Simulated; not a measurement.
## Run report: AlSiH5ClF, nudged elastic band

AlSiH5ClF, computed with RKS PBE0-D4/def2-SVP.

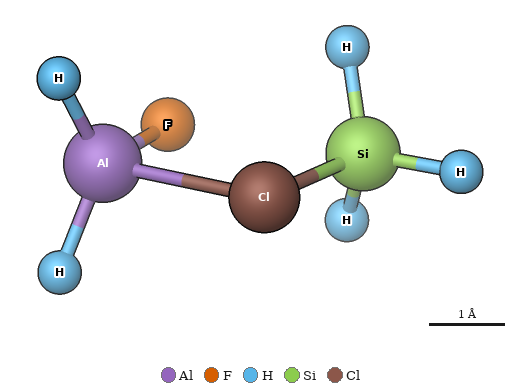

Fig. 1: The structure as given in the input (ball-and-stick view, seen at a tilt). Sticks mark near contacts. Bond lengths as drawn: Al–Cl 2.53 Å, Al–F 1.68 Å, Al–H 1.58 Å, Cl–Si 2.12 Å and H–Si 1.47 to 1.48 Å.

### Input
```yaml
crystal:
  periodic: [false, false, false]
  atoms:
    - {symbol: Al, position_ang: [-1.606505, -0.010612, -0.958091]}
    - {symbol: F, position_ang: [-0.452126, 1.209603, -0.952491]}
    - {symbol: H, position_ang: [-1.573920, -0.979265, -2.205834]}
    - {symbol: H, position_ang: [-2.878076, 0.243357, -0.055467]}
    - {symbol: Si, position_ang: [1.423294, 0.044955, 0.828140]}
    - {symbol: Cl, position_ang: [-0.178053, -1.327496, 0.656991]}
    - {symbol: H, position_ang: [2.040867, 0.191163, -0.499785]}
    - {symbol: H, position_ang: [2.326695, -0.657838, 1.766932]}
    - {symbol: H, position_ang: [0.897822, 1.285933, 1.419705]}
basis:
  gaussian: {orbitals: def2-SVP}
hamiltonian: {xc: pbe0, dispersion: d4}
neb:
  images: 5
  climbing: true
  max_iterations: 40
  initial_path: idpp
  final_atoms:
    - {symbol: Al, position_ang: [-1.552931, -0.505986, -0.719011]}
    - {symbol: F, position_ang: [-0.146267, 0.794789, -0.137394]}
    - {symbol: H, position_ang: [-1.512420, -0.257233, -2.277388]}
    - {symbol: H, position_ang: [-2.734396, -0.054909, 0.225914]}
    - {symbol: Si, position_ang: [1.328618, 0.568579, 0.604336]}
    - {symbol: Cl, position_ang: [-0.428613, -2.200225, -0.033418]}
    - {symbol: H, position_ang: [2.153142, -0.238648, -0.309255]}
    - {symbol: H, position_ang: [1.065150, -0.059215, 1.909147]}
    - {symbol: H, position_ang: [1.827716, 1.952648, 0.737171]}
```

Launched with:
```bash
dft run in.yaml --threads 4 --pin off --events-out ev --progress --plain --max-ram 9574MiB
```

### The program's output
```
Functional definition: PBE0
  name "PBE0"
  cite "Adamo & Barone, J. Chem. Phys. 110, 6158 (1999) doi:10.1063/1.478522"
  cite "Perdew, Burke & Ernzerhof, Phys. Rev. Lett. 77, 3865 (1996) doi:10.1103/PhysRevLett.77.3865"
  parent pbe
  parameter a = 0.25
  parameter kappa = 0.804
  parameter beta = 0.06672455060314922
  exchange = (1 - a)*pbe_x(kappa = kappa, mu = beta*pi^2/3) + a*exact_x
  correlation = pbe_c(beta = beta)
930 factors; integrals over basis functions are off by at most 4.0e-4 eV
mean field evaluation 1: about -29772.3452 eV, gradient 3.4e1 eV
mean field evaluation 2: about -29769.8698 eV, gradient 5.4e1 eV
mean field evaluation 4: about -29774.2985 eV, gradient 5.9e-1 eV
mean field evaluation 8: about -29774.3121 eV, gradient 2.5e-2 eV
mean field -29774.31208940 eV, -1094.1857875317 hartree, gradient 9.9e-6 eV, S^2 0.000000; 0 other end points of the search recorded, 0 dependent functions left out
the calculation of the forces begins
reference -29774.31212176 eV, -1094.1857887210 hartree; 29, 29 occupied and 64, 64 virtual orbitals, 930 factors
930 factors; integrals over basis functions are off by at most 5.8e-4 eV
mean field evaluation 16: about -29773.6026 eV, gradient 2.3e1 eV
mean field -29774.61515861 eV, -1094.1969251200 hartree, gradient 2.4e-5 eV, S^2 0.000000; 0 other end points of the search recorded, 0 dependent functions left out
[... from here on the field's lines of each further geometry are left out, up to the last ...]
WARN: NEB end point (image 0): max|allowed force component| = 4.068e-1 eV/Å (the criterion of neb.relax_end_points is 1.000e-2). That is over neb.f_tol: it is no minimum, so the barrier can be far off. Relax it first
WARN: NEB end point (image 6): max|allowed force component| = 7.666e-1 eV/Å (the criterion of neb.relax_end_points is 1.000e-2). That is over neb.f_tol: it is no minimum, so the barrier can be far off. Relax it first
NEB iter   1: max|band force component| = 1.441e0 eV/Å  barrier→ = 0.7277 eV  barrier← = 1.0270 eV  Δτ_max = 0.2000 Å  (165 SCF iters)
NEB iter   2: max|band force component| = 1.559e0 eV/Å  barrier→ = 0.4012 eV  barrier← = 0.7005 eV  Δτ_max = 0.0989 Å  (135 SCF iters)
NEB iter   3: max|band force component| = 3.694e-1 eV/Å  barrier→ = 0.2794 eV  barrier← = 0.5787 eV  CI = image 3  Δτ_max = 0.1190 Å  (130 SCF iters)
NEB iter   4: max|band force component| = 2.462e-1 eV/Å  barrier→ = 0.2817 eV  barrier← = 0.5810 eV  CI = image 3  Δτ_max = 0.0646 Å  (131 SCF iters)
NEB iter   5: max|band force component| = 2.260e-1 eV/Å  barrier→ = 0.2708 eV  barrier← = 0.5701 eV  CI = image 3  Δτ_max = 0.1329 Å  (132 SCF iters)
NEB iter   6: max|band force component| = 1.037e-1 eV/Å  barrier→ = 0.2531 eV  barrier← = 0.5524 eV  CI = image 3  Δτ_max = 0.0591 Å  (123 SCF iters)
NEB iter   7: max|band force component| = 1.170e-1 eV/Å  barrier→ = 0.2506 eV  barrier← = 0.5499 eV  CI = image 3  Δτ_max = 0.0297 Å  (130 SCF iters)
NEB iter   8: max|band force component| = 5.780e-2 eV/Å  barrier→ = 0.2497 eV  barrier← = 0.5490 eV  CI = image 3  Δτ_max = 0.0481 Å  (123 SCF iters)
NEB iter   9: max|band force component| = 1.010e-1 eV/Å  barrier→ = 0.2493 eV  barrier← = 0.5486 eV  CI = image 3  Δτ_max = 0.0135 Å  (124 SCF iters)
the calculation of the forces begins
reference -29774.61712901 eV, -1094.1969975308 hartree; 29, 29 occupied and 64, 64 virtual orbitals, 930 factors
these checks for a lower state are left out or cut short: stability, starts, cluster_reference, orbital_swaps, neighbouring_geometries, increment
930 factors; integrals over basis functions are off by at most 5.6e-4 eV
mean field -29774.62110478 eV, -1094.1971436377 hartree, gradient 3.3e-6 eV, S^2 0.000000; 0 other end points of the search recorded, 0 dependent functions left out
the calculation of the forces begins
reference -29774.62113607 eV, -1094.1971447874 hartree; 29, 29 occupied and 64, 64 virtual orbitals, 930 factors
NEB iter  10: max|band force component| = 2.853e-2 eV/Å  barrier→ = 0.2487 eV  barrier← = 0.5480 eV  CI = image 3  CI's point: of a kind that is not told: the force calls were inconclusive, a negative curvature could not be distinguished from the path's own, the only one lies far off the path, or fixed occupations may fill a level only in part  Δτ_max = 0.0000 Å  (787 SCF iters)
```

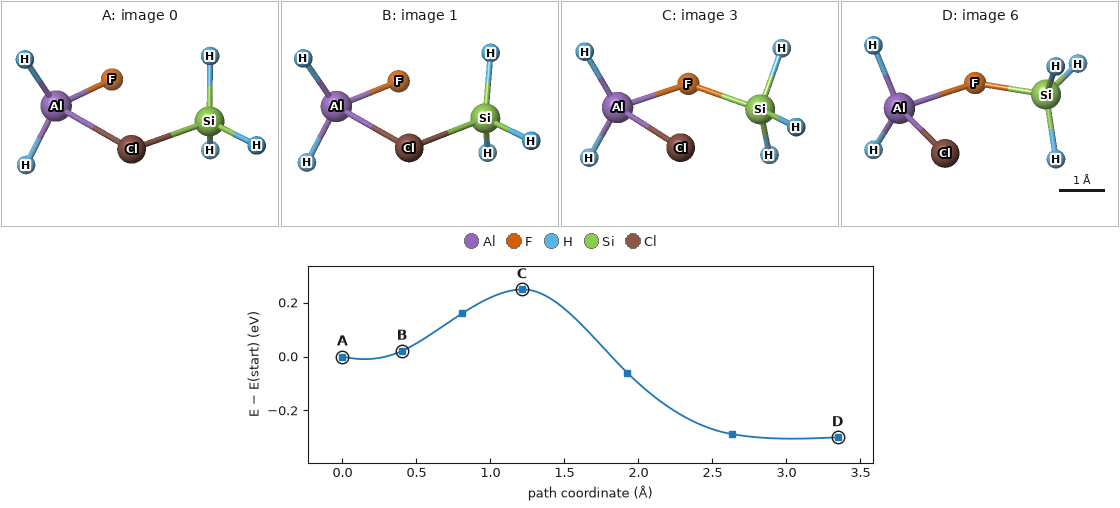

Fig. 2: Images of the last band (counted from 0; ball-and-stick, seen at a tilt) above the energy along the path; the line is a cubic interpolation that uses the forces. The highest image is number 3, 0.249 eV above the start and 0.548 eV above the end (the climbing image); the end lies 0.299 eV below the start. The path is 3.35 Å long. The band converged in 10 iterations. The end points carry forces over 0.1 eV/Å, so they aren't fully relaxed minima and the barriers are approximate.

```
Total energy: -29774.23790510 eV, -1094.1830613090 hartree
Atom 0 at    -1.572660    -0.449518    -0.697890 Å, force    -0.004227     0.019149    -0.011957 eV/Å
Atom 1 at    -0.320554     0.853190    -0.412745 Å, force    -0.018948     0.004540     0.010814 eV/Å
Atom 2 at    -1.493326    -0.939326    -2.197014 Å, force     0.002850     0.003184     0.002742 eV/Å
Atom 3 at    -2.880885    -0.094948     0.112520 Å, force     0.002773    -0.004596    -0.004027 eV/Å
Atom 4 at     1.253973     0.432783     0.543965 Å, force     0.003068    -0.020186    -0.025330 eV/Å
Atom 5 at    -0.115329    -1.611676     0.605636 Å, force     0.020957     0.000446     0.017014 eV/Å
Atom 6 at     2.049088     0.361223    -0.705060 Å, force     0.000221    -0.002975    -0.003780 eV/Å
Atom 7 at     1.991451    -0.330733     1.593183 Å, force     0.001250    -0.011128     0.016212 eV/Å
Atom 8 at     1.088239     1.778805     1.157505 Å, force    -0.007944     0.011566    -0.001688 eV/Å
Dipole moment:     0.213871     0.134018     0.054656 e Å
```

### The last band as extended XYZ (Å, eV, eV/Å)
```
9
Properties=species:S:1:pos:R:3:forces:R:3 image=0 energy=-29774.48661
Al   -1.6065   -0.0106   -0.9581   -0.4068  -0.3196  -0.0641
F    -0.4521    1.2096   -0.9525    0.3880   0.3142   0.0556
H    -1.5739   -0.9793   -2.2058    0.0127  -0.0300  -0.0510
H    -2.8781    0.2434   -0.0555   -0.0415   0.0209   0.0387
Si    1.4233    0.0450    0.8281    0.1338   0.1589  -0.0103
Cl   -0.1781   -1.3275    0.6570   -0.2079  -0.2307   0.0078
H     2.0409    0.1912   -0.4998    0.0778   0.0138  -0.1280
H     2.3267   -0.6578    1.7669    0.0842  -0.0545   0.0812
H     0.8978    1.2859    1.4197   -0.0403   0.1269   0.0701
9
Properties=species:S:1:pos:R:3:forces:R:3 image=1 energy=-29774.46541
Al   -1.6029   -0.1355   -0.8734    0.0032   0.0707  -0.0234
F    -0.3885    1.0713   -0.7255   -0.0797   0.0724  -0.1146
H    -1.5248   -0.9445   -2.2296   -0.0168  -0.0441   0.0082
H    -2.9017    0.1139   -0.0058   -0.0119  -0.0016  -0.0139
Si    1.3716    0.1588    0.7258    0.0399  -0.0681   0.0449
Cl   -0.1591   -1.3802    0.6884    0.0350   0.0546   0.0401
H     2.0262    0.2100   -0.6001   -0.0189   0.0046   0.0144
H     2.2634   -0.5277    1.6980    0.1081  -0.0112   0.0210
H     0.9158    1.4337    1.3222   -0.0588  -0.0774   0.0233
9
Properties=species:S:1:pos:R:3:forces:R:3 image=2 energy=-29774.32688
Al   -1.5851   -0.2855   -0.7819   -0.0033   0.1072  -0.0496
F    -0.3395    0.9401   -0.5599   -0.0711   0.0599  -0.1243
H    -1.5050   -0.9350   -2.2187   -0.0111  -0.0546   0.0079
H    -2.8914    0.0056    0.0568   -0.0085  -0.0070  -0.0046
Si    1.2926    0.2870    0.6233    0.0356  -0.0936   0.0454
Cl   -0.1263   -1.4689    0.6593    0.0551   0.1224   0.0646
H     2.0354    0.2786   -0.6589   -0.0330  -0.0119   0.0066
H     2.1285   -0.4237    1.6344    0.1497  -0.0095   0.0094
H     0.9908    1.6017    1.2458   -0.1133  -0.1129   0.0447
9
Properties=species:S:1:pos:R:3:forces:R:3 image=3 energy=-29774.23787
Al   -1.5727   -0.4495   -0.6979   -0.0042   0.0191  -0.0120
F    -0.3206    0.8532   -0.4127   -0.0189   0.0045   0.0108
H    -1.4933   -0.9393   -2.1970    0.0029   0.0032   0.0027
H    -2.8809   -0.0949    0.1125    0.0028  -0.0046  -0.0040
Si    1.2540    0.4328    0.5440    0.0031  -0.0202  -0.0253
Cl   -0.1153   -1.6117    0.6056    0.0210   0.0004   0.0170
H     2.0491    0.3612   -0.7051    0.0002  -0.0030  -0.0038
H     1.9915   -0.3307    1.5932    0.0013  -0.0111   0.0162
H     1.0882    1.7788    1.1575   -0.0079   0.0116  -0.0017
9
Properties=species:S:1:pos:R:3:forces:R:3 image=4 energy=-29774.54635
Al   -1.5551   -0.6730   -0.5977    0.0148  -0.1405   0.0520
F    -0.2909    0.7521   -0.2182    0.0484  -0.0859   0.1835
H    -1.4807   -0.9112   -2.1616    0.0203   0.0832   0.0059
H    -2.8512   -0.1984    0.1771    0.0221   0.0002   0.0058
Si    1.2984    0.6874    0.4643    0.0427   0.1726  -0.0620
Cl   -0.1994   -1.9588    0.5235   -0.1334  -0.2980  -0.0687
H     2.1083    0.5023   -0.7587    0.0750   0.0588  -0.0201
H     1.7160   -0.2482    1.5324   -0.2785  -0.0065  -0.0158
H     1.2545    2.0476    1.0391    0.1884   0.2161  -0.0807
9
Properties=species:S:1:pos:R:3:forces:R:3 image=5 energy=-29774.77453
Al   -1.5144   -0.7994   -0.5488    0.0108   0.0011   0.0006
F    -0.3362    0.7275   -0.0809   -0.0040  -0.0035   0.0272
H    -1.4852   -0.7487   -2.1318    0.0007   0.0293   0.0003
H    -2.7834   -0.4455    0.3287    0.0062  -0.0244   0.0144
Si    1.2803    0.8201    0.4448   -0.0031   0.0077  -0.0031
Cl   -0.1143   -2.2039    0.3082   -0.0005  -0.0343  -0.0320
H     2.0954    0.4229   -0.7254    0.0016  -0.0256   0.0097
H     1.4551   -0.0347    1.6358   -0.0421   0.0224   0.0209
H     1.4028    2.2614    0.7695    0.0304   0.0272  -0.0380
9
Properties=species:S:1:pos:R:3:forces:R:3 image=6 energy=-29774.78590
Al   -1.4572   -0.8831   -0.5304   -0.1219   0.1095  -0.0445
F    -0.3454    0.7325   -0.1270   -0.7666  -0.1377  -0.2792
H    -1.6484   -0.6888   -2.0853   -0.0083  -0.0009  -0.0656
H    -2.6010   -0.6887    0.5402   -0.0478  -0.0011   0.0449
Si    1.2132    0.8869    0.4418    0.6526   0.0576   0.2374
Cl    0.1063   -2.2390    0.0367    0.1449  -0.0485   0.0530
H     2.1007    0.2637   -0.5532    0.0985  -0.0530  -0.0983
H     1.2516    0.2627    1.7741    0.0118  -0.0532   0.1388
H     1.3801    2.3535    0.5033    0.0369   0.1274   0.0135
```

### Results in brief

- outcome: converged
- highest image above the start: 0.249 eV
- highest image above the end: 0.548 eV
- dipole moment (one image of the band): 1.24 D
- hardware: 4 threads of Arm Neoverse V1, 23 GiB of memory available, shared host
- wall time: 96 s (CPU time 5.9 min)
- peak memory: 0.5 GiB
